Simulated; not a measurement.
# La₂O₃: does the functional matter for S of electrons?

La₂O₃ in the trigonal space group P3̄m1; a = 3.906 Å and c = 6.040 Å. The same cell, computed in the unnamed code with PBEsol and r²SCAN; rigid bands, constant relaxation time.

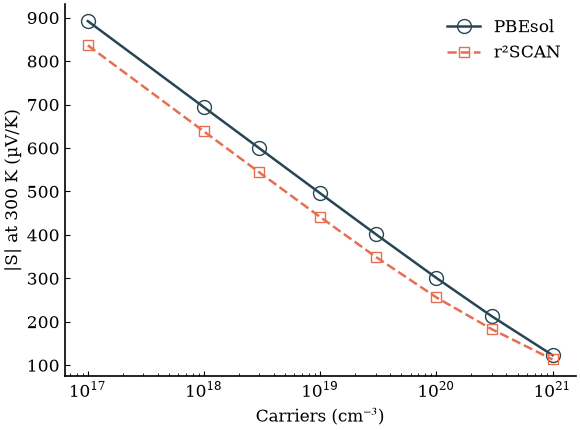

| functional | gap (eV) | |S| at 10²⁰ cm⁻³ (µV/K) |
| --- | --- | --- |
| PBEsol | 3.77 | 301 |
| r²SCAN | 4.23 | 256 |

At 10²⁰ cm⁻³ |S| of electrons runs from 256 µV/K with r²SCAN to 301 µV/K with PBEsol, so the shape of the band edge depends on the functional.

Measured cost of this study's runs, whether or not they are used above (unnamed code, La2O3, 5 atoms, k-mesh 6×6×4, cutoff 600 eV), all on 4 threads of Arm Neoverse V2, shared host:

| run | level | dense mesh | runs | wall time |
| --- | --- | --- | --- | --- |
| SCF | PBEsol | – | 1 | 2.2 s |
| cell relaxation | PBEsol | – | 2 | 7.2 to 13 s each |
| SCF, dense-mesh levels and bands, from a saved state | PBEsol | 12×12×8 | 1 | 7.8 s |
| SCF and states at listed k-points, from a saved state | PBEsol | – | 3 | 2.2 to 12 s each |
| SCF | r2SCAN | – | 1 | 4.3 s |
| SCF, dense-mesh levels and bands, from a saved state | r2SCAN | 12×12×8 | 1 | 12 s |
| SCF and states at listed k-points, from a saved state | r2SCAN | – | 2 | 3.5 to 17 s each |

Each time is that of one step. Some steps read the files of earlier runs, which need not all be listed here.
